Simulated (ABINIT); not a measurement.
# The crystal structure of TiSe₂

TiSe₂ (space group P3̄m1, No. 164); a = 3.441 Å and c = 5.798 Å. This is the relaxed structure, by LDA in ABINIT.

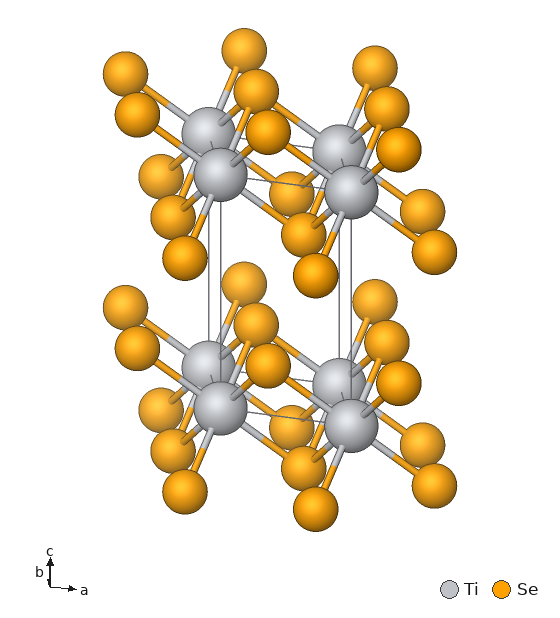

The frame is the conventional cell. Atoms beyond the cell are drawn where they complete the neighbours of those inside.

## Exercises

1. How many Se atoms surround each Ti, and how are they arranged?
2. And seen from Se: to which atoms is it bound?
3. Which formula do these two numbers give?

## Answers

1. Six Se, at the corners of an octahedron, 2.51 Å away.
2. To three Ti.
3. Each Ti has 6 bonds to Se and each Se has 3 to Ti, so there are 6/3 = 2 Se for each Ti: TiSe₂.

Cost of the run (ABINIT, relax cell and atoms, LDA, TiSe2, 3 atoms, k-mesh 12×12×6, cutoff 544.2 eV): 5.9 min of wall time on 8 MPI ranks of Intel Xeon at 2.70GHz, shared host.
